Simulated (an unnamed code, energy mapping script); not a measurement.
## MnS (Browneite): exchange couplings worked by hand

Given the energies of a few magnetic orders of MnS (Browneite), solve for the couplings by hand and predict the energy of an order left out.

Program: the unnamed code. Level of theory: PBE with U = 4.4 eV on Mn d, ortho-atomic projectors; plane waves, U on orthogonalised atomic orbitals unless named otherwise, collinear spin, no spin–orbit coupling. Results are calculated unless marked as measured.

### Step 1. The starting structure

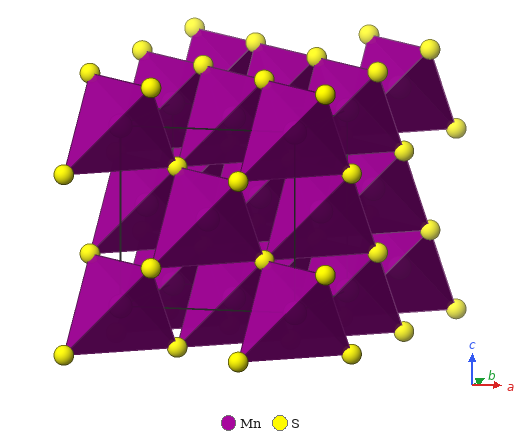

The cell as given, slightly off an axis (manganese purple, sulfur yellow). 1×2×1 cells are drawn. This picture shows the conventional cell, with its axes. Some periodic images of atoms are drawn too.

### Step 2. Two of the runs

The parallel order and one order with opposed moments, in one cell and on one mesh:

Contents of input.yaml:

```yaml
crystal:
  lattice:
    - [0.0, -2.8, -2.8]
    - [0.0, 2.8, -2.8]
    - [5.6, 0.0, 0.0]
  atoms:
    - { symbol: Mn, position: [0.5, 0.5, 0.5], spin: 4.5 }
    - { symbol: Mn, position: [0.0, 0.0, 0.0], spin: 4.5 }
    - { symbol: S, position: [0.0, 0.5, 0.75] }
    - { symbol: S, position: [0.5, 0.0, 0.25] }
magnetization:
  spin_polarized: true
kpoints:
  mp_grid: { grid: [7, 7, 5] }
hamiltonian:
  xc: pbe
  hubbard:
    sites:
      - { species: Mn, l: d, u_eff: 4.4 }
      - { site: 0, l: d, u_eff: 4.4, starting_ns: [{ spin: up, occupation_matrix: mn1_major }, { spin: down, occupation_matrix: mn1_minor }] }
      - { site: 1, l: d, u_eff: 4.4, starting_ns: [{ spin: up, occupation_matrix: mn1_major }, { spin: down, occupation_matrix: mn1_minor }] }
    projectors: ortho-atomic
    occupation_matrices:
      mn1_major:
        matrix:
          - [0.997, 0.0, 0.0, 0.0, 0.0]
          - [0.0, 0.993, 0.0, 0.0, 0.0]
          - [0.0, 0.0, 0.993, 0.0, 0.0]
          - [0.0, 0.0, 0.0, 0.997, 0.0]
          - [0.0, 0.0, 0.0, 0.0, 0.993]
      mn1_minor:
        matrix:
          - [0.024, 0.0, 0.0, 0.0, 0.0]
          - [0.0, 0.075, 0.0, 0.0, 0.0]
          - [0.0, 0.0, 0.075, 0.0, 0.0]
          - [0.0, 0.0, 0.0, 0.024, 0.0]
          - [0.0, 0.0, 0.0, 0.0, 0.075]
scf:
  occupations: { method: fermi_dirac, width: 0.05 }
output:
  eigenvalues: true
```

Launch:

```console
dft run input.yaml --threads 4 --pin off --max-ram 8192MiB --backend cpu --events-out ev --progress --plain --runs-dir out
```

Numbers of over 12 decimals in the logs are rounded to 6 here.

Log:

```text
Engine: dft, aarch64-unknown-linux-gnu
Pseudopotentials: kind: paw
Pseudopotential: Mn, paw, valence charge 15, recommended cutoff 420 eV (normal), Mn.paw
Pseudopotential: S, paw, valence charge 6, recommended cutoff 420 eV (normal), S.paw
Functional definition: PBE
  parameter kappa = 0.804
  parameter beta = 0.066725
  exchange = pbe_x(kappa = kappa, mu = beta*pi^2/3)
[...]
k-point 0 ↑: bands = [... 17 lower, 1.7652, 1.9581, 2.0055, 3.3204, 4.6539, 4.6539, 7.1831, 7.1831, ... 6 higher]
  k-point 1 ↑: bands = [... 17 lower, 1.7833, 1.8134, 1.9394, 3.7863, 4.8937, 4.8937, 6.5373, 6.9070, ... 6 higher]
  k-point 2 ↑: bands = [... 17 lower, 1.6653, 1.8311, 1.8908, 4.6736, 5.4971, 5.4971, 5.6098, 6.2481, ... 6 higher]
  k-point 29 ↓: bands = [... 17 lower, 9.0332, 9.7829, 9.8094, 10.3476, 10.4392, 10.6407, 10.6857, 11.0437, ... 6 higher]
Occupation matrices written to <dir>
[key lines of the parts left out:]
SCF converged after 12 iterations
Magnetization: 10.0000 μB (26.0000 up, 16.0000 down)
Free energy (F): -9602.132437 eV
Fermi energy:    7.861710 eV
```

Elapsed: 6.8 s, on 4 threads of Arm Neoverse V1, shared host; peak memory 0.42 GiB; 25 s of CPU time.

input.yaml: that of step 2 with these lines changed.

```diff
@@ -7,3 +7,3 @@
     - { symbol: Mn, position: [0.5, 0.5, 0.5], spin: 4.5 }
-    - { symbol: Mn, position: [0.0, 0.0, 0.0], spin: 4.5 }
+    - { symbol: Mn, position: [0.0, 0.0, 0.0], spin: -4.5 }
     - { symbol: S, position: [0.0, 0.5, 0.75] }
@@ -20,3 +20,3 @@
       - { site: 0, l: d, u_eff: 4.4, starting_ns: [{ spin: up, occupation_matrix: mn1_major }, { spin: down, occupation_matrix: mn1_minor }] }
-      - { site: 1, l: d, u_eff: 4.4, starting_ns: [{ spin: up, occupation_matrix: mn1_major }, { spin: down, occupation_matrix: mn1_minor }] }
+      - { site: 1, l: d, u_eff: 4.4, starting_ns: [{ spin: up, occupation_matrix: mn1_minor }, { spin: down, occupation_matrix: mn1_major }] }
     projectors: ortho-atomic
```

Log:

```text
[...]
Crystal: 4 atoms, lattice volume = 87.808 Å³
Basis set: ecut = 420 eV, 1715 PW (Γ)
Bands: 31, of which v1, the nominal top of the filled ones, is band 21 counted from 1 (20 counted from 0)
Symmetry: 8 space group operations
[...]
k-points: 30 of 245 (time reversal used)
[...]
Starting moments: Σ|m| = 9 μB on 2 of 4 sites
[...]
k-point 0 ↑: bands = [... 17 lower, 4.2296, 5.7373, 6.0771, 6.0771, 8.8761, 9.6527, 9.8976, 10.3720, ... 6 higher]
  k-point 1 ↑: bands = [... 17 lower, 4.2736, 5.4732, 6.0471, 6.0471, 9.2713, 9.8931, 10.0422, 10.3703, ... 6 higher]
  k-point 2 ↑: bands = [... 17 lower, 4.3480, 5.0868, 5.9951, 5.9951, 9.8842, 10.2119, 10.3675, 10.7171, ... 6 higher]
  k-point 29 ↓: bands = [... 17 lower, 3.7107, 4.1034, 4.4439, 4.6246, 9.5715, 9.6152, 10.1744, 10.4239, ... 6 higher]
Occupation matrices written to <dir>
[key lines of the parts left out:]
SCF converged after 14 iterations
Magnetization: 0.0000 μB (21.0000 up, 21.0000 down)
Free energy (F): -9602.321286 eV
Fermi energy:    7.543156 eV
```

Elapsed: 8.7 s, on 4 threads; peak memory 0.44 GiB.

At zero occupation width the energies are -9602.13244 and -9602.32129 eV for 2 Mn atoms, so ΔE = 1000 × (-9602.32129 − (-9602.13244)) / 2 = -94.42 meV a magnetic atom.

### Step 3. The orders used, and who is opposed

Each order is measured in this way from the parallel run of its own cell. n counts, for a mean magnetic atom, the neighbours of each shell whose moment is opposed.

| order | ΔE (meV) | n at 3.96 Å (of 12) | n at 5.60 Å (of 6) |
| --- | --- | --- | --- |
| compensated +− in cell A | -94.42 | 8 | 0 |
| compensated +− in cell B | -72.67 | 6 | 6 |
| uncompensated ++− in cell C | ? | 6.67 | 2.67 |

Wanted: the couplings, and ΔE of the order “uncompensated ++− in cell C”.

### Step 4. The equations

With E = −Σ J e·e over ordered pairs of unit vectors, an atom's energy is −Σ J (z − 2n), since each opposed neighbour turns +1 into −1. Against the parallel order, ΔE = 2 Σ n J:

- 16 J₁ = -94.42
- 12 J₁ + 12 J₂ = -72.67

Cramer's rule: the determinant of the left side is D = 192; with the column of each J replaced by the energies it is D₁ = -1133 and D₂ = -29.68. So J₁ = -5.90 meV and J₂ = -0.155 meV.

### Step 5. The order left out

ΔE = 13.34 × (-5.90) + 5.34 × (-0.155) = -79.55 meV.

### Step 6. Summary of results

| Quantity | Value |
| --- | --- |
| J₁, Mn–Mn at 3.96 Å | -5.90 meV |
| J₂, Mn–Mn at 5.60 Å | -0.155 meV |
| ΔE predicted for the withheld order | -79.5 meV |
| ΔE of the withheld run | -80.4 meV |

The hand solution predicts -79.55 meV and the withheld run gave -80.42 meV, a miss of 0.87 meV on a scale of 94.4 meV, so these shells carry the energies well. A least-squares fit to all 4 orders gives -5.93, -0.189 and 0.00887 meV, with a third shell at 6.86 Å that the hand model leaves out. This set was picked because its moments stay put and its equations are well conditioned; many sets are less well behaved. Shells left out of the hand model add to these values wherever the orders used reverse them, so each J is partly a sum. A fit with one more shell, at 7.92 Å, gives -5.9, -0.15, -0.026 and -0.089 meV and 180 K in mean field.

[Logs and program files are shortened in this print: banners, set-up blocks, solver, clock and traceback lines can be left out without a mark of their own.]

[Logs are printed without paths, hosts, clocks, repeated set-up lines and the standing remarks that a program may print on its own settings, such as how far it seeks lower states.]

[Hosts, paths, dates, database ids (printed as entryN), source tags and the programs' standing remarks are cut or masked in the printed files.]

[Where a cell is said to come from a database of computed structures, the database is the Materials Project.]
